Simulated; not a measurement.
# Phonon dispersion of BAs by LDA and PBE+D3(BJ)

BAs, cubic, space group F4̄3m (No. 216). Each set was computed in Quantum ESPRESSO at the lattice constants that its functional gives at zero pressure. Both runs share their settings: phonons from the forces in 3 × 3 × 3 supercells with displaced atoms (a plane-wave cutoff of 544 eV and 9 × 9 × 9 k-points for the unit cell).

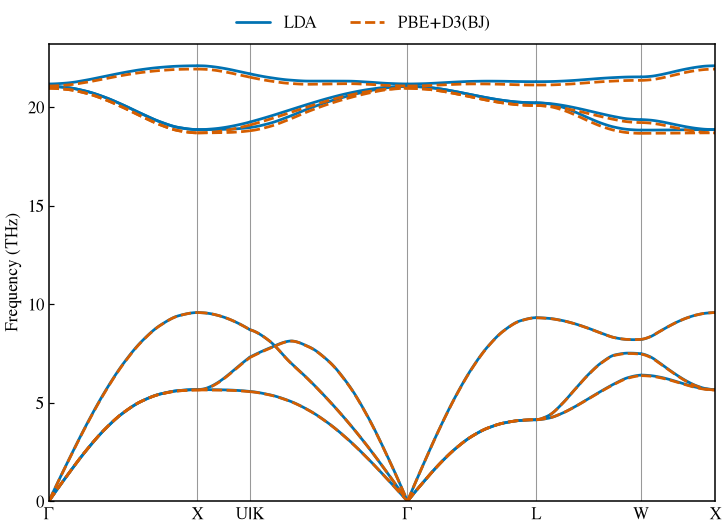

| functional | lattice constants | highest frequency on the path |
| --- | --- | --- |
| LDA | a = 4.748 Å | 22.09 THz |
| PBE+D3(BJ) | a = 4.775 Å | 21.92 THz |

LDA has the smaller cell and the higher top frequency, PBE+D3(BJ) the larger cell and the lower: 1.7 % more volume goes with a top frequency 0.8 % lower.

Wall times in the study that this comes from, which may hold more runs than are used here (BAs, cutoff 40 Ry), on shared hosts:

| program | run | level | atoms | k-mesh | supercell | hardware | runs | wall time |
| --- | --- | --- | --- | --- | --- | --- | --- | --- |
| Quantum ESPRESSO's pw.x | SCF | LDA | 2 | 6×6×6 | – | 8 MPI ranks of Arm Neoverse V2 | 1 | 1.1 s |
| Quantum ESPRESSO's pw.x | cell relaxation | LDA | 2 | 10×10×10 | – | 8 MPI ranks of Arm Neoverse V2 | 1 | 5.1 s |
| Quantum ESPRESSO's pw.x | SCF | LDA | 2 | 12×12×12 | – | 8 MPI ranks of Arm Neoverse V2 | 1 | 2.1 s |
| Quantum ESPRESSO's ph.x | phonons by linear response | LDA | 2 | 12×12×12 | – | 8 MPI ranks of Arm Neoverse V2 | 1 | 17 s |
| Quantum ESPRESSO's pw.x | SCF | LDA | 54 in the unit cell | 3×3×3 | 3×3×3 | 4 MPI ranks of Arm Neoverse V2 | 1 | 16 min |
| Quantum ESPRESSO's pw.x | SCF | PBE+D3(BJ) | 2 | 6×6×6 | – | 8 MPI ranks of Arm Neoverse V2 | 1 | 1.2 s |
| Quantum ESPRESSO's pw.x | cell relaxation | PBE+D3(BJ) | 2 | 10×10×10 | – | 8 MPI ranks of Arm Neoverse V2 | 1 | 3.8 s |
| Quantum ESPRESSO's pw.x | SCF | PBE+D3(BJ) | 2 | 12×12×12 | – | 8 MPI ranks of Arm Neoverse V2 | 1 | 1.9 s |
| Quantum ESPRESSO's d3hess.x | Hessian of the dispersion term | PBE+D3(BJ) | 2 | 12×12×12 | – | 1 thread of Arm Neoverse V2 | 1 | 2 s |
| Quantum ESPRESSO's ph.x | phonons by linear response | PBE+D3(BJ) | 2 | 12×12×12 | – | 8 MPI ranks of Arm Neoverse V2 | 1 | 16 s |
| Quantum ESPRESSO's pw.x | SCF | PBE+D3(BJ) | 54 in the unit cell | 3×3×3 | 3×3×3 | 4 MPI ranks of Arm Neoverse V2 | 2 | 11 to 12 min each |

Each time is that of one step. Some steps read the files of earlier runs, which need not all be listed here.

[This study's Quantum ESPRESSO runs used version 7.5.]
